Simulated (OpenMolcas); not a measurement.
## Run report: SnF$_{4}$, single-point calculation (part 1 of 3)

- system: SnF$_{4}$, multiplicity 3
- method: M06-2X/def2-SVP, UKS (OpenMolcas 26.06)

The geometry is that of the parent species in another charge or spin state. The geometry comes from this level: PBE0-D4/def2-TZVP.

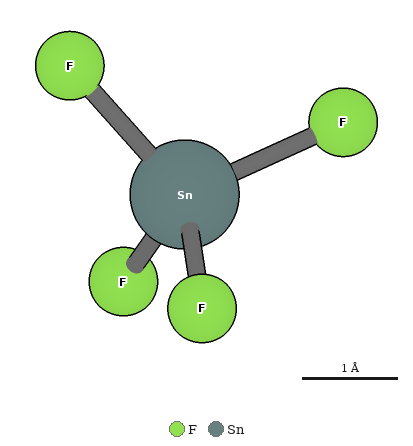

*The input geometry (ball-and-stick view, seen at a tilt). Sticks mark near contacts.*

**Input file**
```
>>> EXPORT MOLCAS_PRINT=2

&GATEWAY
 BASLIB = $CurrDir
 COORD
 5
 angstrom
 F        0.130300      -0.871400       1.656700
 Sn       0.009900      -0.014700      -0.008300
 F       -1.285400       1.340000       0.078100
 F       -0.477600      -1.263800      -1.320800
 F        1.672500       0.736200      -0.447200
 BASIS = def2-SVP
 GROUP = NoSym

&SEWARD
 GRIDINPUT
 Grid=UltraFine
 End of Grid

&SCF
 UHF
 SPIN = 3
 KSDFT = M062X
 THRESHOLDS = 1e-10 1e-07 1e-07 1e-05
 PRORBITALS = 1 1
```

Run on 1 thread of Intel Xeon (Granite Rapids), 64 GiB of memory available, shared host.

Command:
```bash
export MOLCAS_MEM=1860
pymolcas run.input > run.log
```

**The program's output**
```
--- Start Module: gateway ---

                                              &GATEWAY

                       available to each process: 1.9 GB of memory, 1 thread

 Basis Set     1 Label: F.DEF2-SVP
 Basis set is read from library:.
 basistype.tbl is not found

 Basis Set     2 Label: SN.DEF2-SVP
 Basis set is read from library:.
 basistype.tbl is not found

 Basis Set     3 Label: F.DEF2-SVP
 Basis set is read from library:.
 basistype.tbl is not found

++    Symmetry information:
      ---------------------

                    Character Table for C1

                             E
                    a        1  x, y, xy, Rz, z, xz, Ry, yz, Rx, I
--

++    Basis set information:
      ----------------------

      Basis set label: F.DEF2-SVP.........

      Electronic valence basis set:
      ------------------
      Associated Effective Charge   9.000000 au
      Associated Actual Charge      9.000000 au
      Nuclear Model: Point charge

      Shell  nPrim  nBasis  Cartesian Spherical Contaminant
         s       7       3        X
         p       4       2        X
         d       1       1                 X

      Basis set label: SN.DEF2-SVP....ECP.....

      Electronic valence basis set:
      ------------------
      Associated Effective Charge  22.000000 au
      Associated Actual Charge     50.000000 au
      Nuclear Model: Point charge

      Shell  nPrim  nBasis  Cartesian Spherical Contaminant
         s      10       4        X
         p       7       4        X
         d       6       2                 X

      Pseudo Potential specification:
      =======================================

      Number of Core Electrons:  28

      Potential  nTerms
           H       2
         s-H       4
         p-H       6
         d-H       6

      Effective Core Potential specification:
      =======================================

      Basis set label: F.DEF2-SVP.........

      Electronic valence basis set:
      ------------------
      Associated Effective Charge   9.000000 au
      Associated Actual Charge      9.000000 au
      Nuclear Model: Point charge

      Shell  nPrim  nBasis  Cartesian Spherical Contaminant
         s       7       3        X
         p       4       2        X
         d       1       1                 X
--

++    Molecular structure info:
      -------------------------

                    ************************************************
                    **** Cartesian Coordinates / bohr, angstrom ****
                    ************************************************

     Center  Label                x              y              z                     x              y              z
        1      F1               0.246231      -1.646707       3.130709              0.130300      -0.871400       1.656700
        2      SN2              0.018708      -0.027779      -0.015685              0.009900      -0.014700      -0.008300
        3      F3              -2.429054       2.532233       0.147588             -1.285400       1.340000       0.078100
        4      F4              -0.902533      -2.388236      -2.495950             -0.477600      -1.263800      -1.320800
        5      F5               3.160567       1.391216      -0.845086              1.672500       0.736200      -0.447200

                    ***************************************
                    *    InterNuclear Distances / bohr    *
                    ***************************************

               1 F1            2 SN2           3 F3            4 F4            5 F5
    1 F1       0.000000
    2 SN2      3.545771        0.000000
    3 F3       5.789621        3.545682        0.000000
    4 F4       5.790408        3.545724        5.790473        0.000000
    5 F5       5.790447        3.545804        5.790611        5.789507        0.000000

                    *******************************************
                    *    InterNuclear Distances / angstrom    *
                    *******************************************

               1 F1            2 SN2           3 F3            4 F4            5 F5
    1 F1       0.000000
    2 SN2      1.876341        0.000000
    3 F3       3.063735        1.876294        0.000000
    4 F4       3.064152        1.876316        3.064186        0.000000
    5 F5       3.064173        1.876359        3.064260        3.063675        0.000000
--

            Nuclear Potential Energy            307.30154306 au

--- Stop Module: gateway /rc=_RC_ALL_IS_WELL_ ---

--- Start Module: seward ---

                                              &SEWARD

                       available to each process: 1.9 GB of memory, 1 thread

               SEWARD will generate:
                  Multipole Moment integrals up to order  2
                  Kinetic Energy integrals
                  Nuclear Attraction integrals (point charge)
                  One-Electron Hamiltonian integrals modified with ECP contributions
                  Velocity integrals
                  Pseudo Potential integrals
                  Orbital angular momentum around (  0.0187  -0.0278  -0.0157 )
                  Velocity quadrupole around (  0.0187  -0.0278  -0.0157 )
                  Two-Electron Repulsion integrals

                   Integrals are discarded if absolute value <: 1.00E-14
                   Integral cutoff threshold is set to       <: 1.00E-16

            Nuclear Potential Energy            307.30154306 au

      Basis set specifications :
      Symmetry species         a
      Basis functions           82

--- Stop Module: seward /rc=_RC_ALL_IS_WELL_ ---
--- Module seward spent 1 second ---

--- Start Module: scf ---

                                                &SCF

                       available to each process: 1.9 GB of memory, 1 thread

++    Input section:
      --------------

      Header of the integral files:

      Cartesian coordinates in angstrom:
      -----------------------------------------------------
      No.  Label        X            Y            Z
      -----------------------------------------------------
       1   F1         0.13030000  -0.87140000   1.65670000
       2   SN2        0.00990000  -0.01470000  -0.00830000
       3   F3        -1.28540000   1.34000000   0.07810000
       4   F4        -0.47760000  -1.26380000  -1.32080000
       5   F5         1.67250000   0.73620000  -0.44720000
      -----------------------------------------------------
      Nuclear repulsion energy =  307.30154306
--

++    Orbital specifications:
      -----------------------

      Symmetry species               1
                                     a
      Frozen orbitals                0
      Start temperature = 0.500
      End temperature   = 0.010
      Temperature Factor= 0.460
      Deleted orbitals               0
      Total number of orbitals      82
      Number of basis functions     82
--

      Molecular charge                           0.000

      Numerical integration parameters
      --------------------------------
      Radial quadrature type:                         MHL
      Size of radial grid:                            99
      Lebedev angular grid:                           41
      Angular grid pruned with the crowding factor:  1.00E+10
                                 and fading factor:  1.00E+01
      Screening threshold for integral computation:   1.00E-11
      Radial quadrature accuracy:                     1.00E-25
      Maximum batch size:                             128
      AO values are stored on disk
      The same grid will be used for all iterations.

      DFT functional specifications
      -----------------------------
      Using Libxc version: 6.2.2
      Please cite the following reference:
      S. Lehtola, C. Steigemann, M. J.T. Oliveira, and M. A.L. Marques.,  SoftwareX 7, 1–5 (2018) doi:10.1016/j.softx.2017.11.002

      * Minnesota M06-2X hybrid exchange functional
        - Y. Zhao and D. G. Truhlar.,  Theor. Chem. Acc. 120, 215 (2008) doi:10.1007/s00214-007-0310-x
      * Minnesota M06-2X correlation functional
        - Y. Zhao and D. G. Truhlar.,  Theor. Chem. Acc. 120, 215 (2008) doi:10.1007/s00214-007-0310-x

++    Optimization specifications:
      ----------------------------

      SCF Algorithm: Conventional USCF
      D(i)-D(i-1) density differences are used
      Number of density matrices in core                 5
      Maximum number of NDDO SCF iterations            400
      Maximum number of HF SCF iterations              400
      Threshold for SCF energy change             1.00E-10
      Threshold for density matrix                1.00E-07
      Threshold for Fock matrix                   1.00E-07
      Threshold for linear dependence             1.00E-09
      Threshold at which DIIS is turned on        1.50E-01
      Maximum depth in the DIIS procedure                5
      Maximum depth in the BFGS Hessian update          30
      Threshold at which QNR/C2DIIS is turned on  7.50E-02
      Threshold for Norm(delta) (QNR/C2DIIS)      1.00E-05
      All orbitals punched on: UHFORB
--

      Input vectors read from INPORB
      Orbital file label: *Guess orbitals

++ Convergence information
                               UHF M062X      iterations: Energy and convergence statistics

Iter     Tot. M062X      One-elec.       Two-elec.     Energy      Max Dij or  Max Fij      DNorm      TNorm      AccCon     Time
         Energy          Energy          Energy        Change      Delta Norm                                                in Sec.
   1  -590.204975092 -1534.272046029   636.765527874   0.00E+00    6.03E-01*   1.68E+01*    1.21E+01   2.06E+02   None         1.
   2  -609.853706248 -1573.270023604   656.114774293  -1.96E+01*   2.86E-01*   1.73E-01*    8.69E+00   2.09E+02   EDIIS        1.
   3  -611.956207791 -1573.362944969   654.105194115  -2.10E+00*   5.95E-01*   3.87E-01*    5.77E+00   2.09E+02   EDIIS        1.
   4  -611.956373910 -1567.853058030   648.595141057  -1.66E-04*   4.92E-02*   1.29E-01*    4.21E+00   2.08E+02   EDIIS        1.
   5  -612.866140639 -1576.327757026   656.160073324  -9.10E-01*   6.34E-02*   3.87E-02*    1.58E+00   2.09E+02   EDIIS        1.
   6  -612.875592349 -1572.828801433   652.651666022  -9.45E-03*   3.84E-02*   2.78E-02*    4.56E-01   2.09E+02   EDIIS        1.
   7  -612.896927613 -1575.016196619   654.817725944  -2.13E-02*   6.86E-02*   2.20E-02*    4.33E-01   2.09E+02   EDIIS        1.
   8  -612.882149770 -1573.932155018   653.748462186   1.48E-02*   1.15E-01*   1.57E-02*    5.21E-01   2.09E+02   EDIIS        1.
   9  -612.913204933 -1574.155065882   653.940317886  -3.11E-02*   4.76E-01*   4.31E-02*    6.10E-01   2.09E+02   EDIIS        1.
  10  -612.887778362 -1574.839367205   654.650045780   2.54E-02*   2.41E-01*   4.61E-02*    8.60E-01   2.09E+02   EDIIS        1.
  11  -612.941451577 -1574.613932382   654.370937742  -5.37E-02*   1.85E-01*   3.17E-02*    5.51E-01   2.09E+02   EDIIS        1.
  12  -612.944673529 -1574.320327187   654.074110595  -3.22E-03*   4.28E-02*   1.46E-02*    3.48E-01   2.09E+02   EDIIS        1.

       Fermi aufbau procedure completed!
      nOcc(alpha)=   30
      nOcc(beta) =   28
```

Timing: the OpenMolcas run behind this (5 atoms in its input) took 2.1 min of wall time on one thread of Intel Xeon 6975P-C (Granite Rapids). The machine was shared with other jobs.
